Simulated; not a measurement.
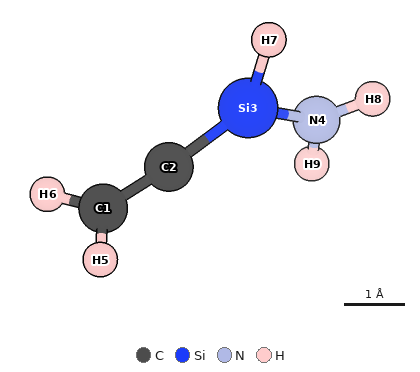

**Figure 1.** The structure (ball-and-stick view, seen at a tilt; atoms are numbered from 1 in the order of the input). Bond lengths as drawn: C–C 1.31 Å, C–H 1.09 Å, C–Si 1.67 Å, H–N 1.01 Å, H–Si 1.47 Å and N–Si 1.70 Å.

## C2H5NSi: single-point calculation

- system: C2H5NSi
- method: RKS PBE0-D4/def2-TZVPP

The geometry is a minimum found at another level. The geometry comes from this level: PBE0-D4/def2-TZVP.

**Input**
```yaml
crystal:
  periodic: [false, false, false]
  atoms:
    - {symbol: C, position_ang: [0.224429, 1.948990, -0.988670]}
    - {symbol: C, position_ang: [0.151653, 0.697261, -0.611850]}
    - {symbol: Si, position_ang: [-0.071158, -0.903702, -0.179050]}
    - {symbol: N, position_ang: [-0.330793, -1.476470, 1.396489]}
    - {symbol: H, position_ang: [1.178226, 2.468820, -1.100366]}
    - {symbol: H, position_ang: [-0.659242, 2.548439, -1.216340]}
    - {symbol: H, position_ang: [-0.008218, -2.013464, -1.142590]}
    - {symbol: H, position_ang: [-0.084976, -2.415710, 1.658682]}
    - {symbol: H, position_ang: [-0.399930, -0.854164, 2.183704]}
basis:
  gaussian: {orbitals: def2-TZVPP}
hamiltonian: {xc: pbe0, dispersion: d4}
output: {orbitals: {seedname: orbitals}}
```

Hardware: 2 threads of Intel Xeon, 31 GiB of memory available, shared host.

Run as:
```bash
dft run in.yaml --threads 2 --pin off --events-out ev --progress --plain --max-ram 4352MiB
```

**Output**
```
Functional definition: PBE0
  name "PBE0"
  cite "Adamo & Barone, J. Chem. Phys. 110, 6158 (1999) doi:10.1063/1.478522"
  cite "Perdew, Burke & Ernzerhof, Phys. Rev. Lett. 77, 3865 (1996) doi:10.1103/PhysRevLett.77.3865"
  parent pbe
  parameter a = 0.25
  parameter kappa = 0.804
  parameter beta = 0.06672455060314922
  exchange = (1 - a)*pbe_x(kappa = kappa, mu = beta*pi^2/3) + a*exact_x
  correlation = pbe_c(beta = beta)
1101 factors; their error is unknown
mean field evaluation 1: about -11502.3128 eV, gradient 7.6e1 eV
mean field evaluation 2: about -11484.8174 eV, gradient 1.1e2 eV
mean field evaluation 4: about -11514.8312 eV, gradient 1.2e1 eV
mean field evaluation 8: about -11515.1443 eV, gradient 2.5e-1 eV
mean field evaluation 16: about -11515.1674 eV, gradient 7.5e-5 eV
mean field -11515.16740943 eV, -423.1745970359 hartree, gradient 7.5e-5 eV, S^2 0.000000; 0 other end points of the search recorded, 0 dependent functions left out
reference -11515.16744212 eV, -423.1745982370 hartree; 19, 19 occupied and 186, 186 virtual orbitals, 1101 factors
Total energy: -11515.31001795 eV, -423.1798378021 hartree
```

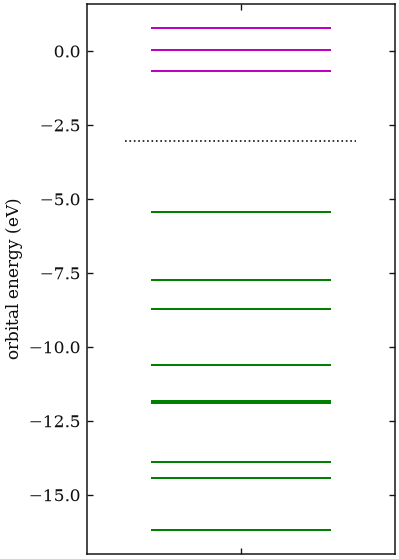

**Figure 2.** Orbital energies near the frontier; the dotted line parts filled from empty levels, and levels within 0.02 eV of each other stand side by side. Highest filled −5.43 eV, lowest empty −0.67 eV, 4.76 eV apart.

**Summary**

| quantity | value |
| --- | --- |
| outcome | converged |
| total energy | −11515.3100 eV |
| mean-field energy | −11515.1674 eV |
| dispersion energy | −0.1426 eV |
| SCF solution under orbital rotations | stable |
| HOMO | −5.43 eV |
| LUMO | −0.67 eV |
| wall time | 1.6 s (CPU time 3 s) |
| peak memory | 0.38 GiB |
